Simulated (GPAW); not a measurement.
# BAs with and without local fields

BAs, cubic, space group F4̄3m (No. 216), a = 4.814 Å. The run used PBE in GPAW, in the random-phase approximation with local fields, on a mesh of 18 × 18 × 18 k-points, with Lorentzian lines of 0.20 eV full width, widened afterwards by a Gaussian of 0.30 eV to dampen the ripples of the k-mesh.

The dashed curve comes from the same bands and matrix elements, but takes the inner field as uniform.

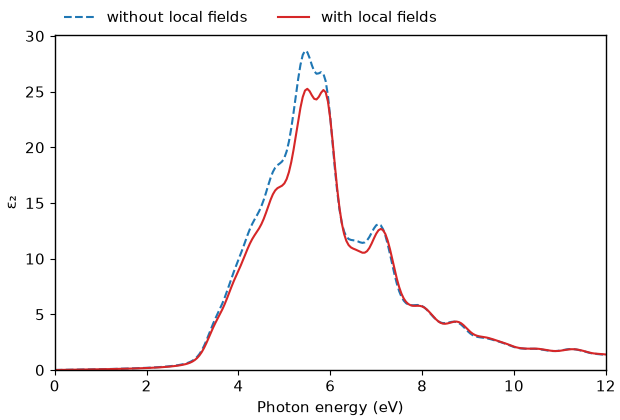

Local fields take the electrons' dielectric constant ε∞ from 10.09 to 9.46, a change of −6.3 %. Over the range shown they shrink the area under ε₂ by 6 %. The tallest peak of ε₂ stays near 5.5 eV while its height goes from 28.7 to 25.3.

Small bumps, above all near the onset, can be left over from the k-mesh. Excitons are missing, so measured absorption is stronger near its onset. The smallest gap of all, 1.21 eV on the mesh, is indirect; the weak absorption that sets in there needs phonons and is missing here. PBE as a rule gives too small gaps, so direct absorption probably starts at a higher energy in the real crystal.

Unless a measurement is named, the values are calculated.

Wall times in the study that this comes from, which may hold more runs than are used here (GPAW, PBE, BAs, 2 atoms, cutoff 450 eV), all on 1 thread of Arm Neoverse V2, shared host:

| run | k-mesh | local-field cutoff | wall time |
| --- | --- | --- | --- |
| SCF | 8×8×8 | – | 3.6 s |
| states at fixed density | 18×18×18 | – | 46 s |
| dielectric function | 18×18×18 | 60 eV | 6.5 s |

Each time is that of one step. Some steps read the files of earlier runs, which need not all be listed here.
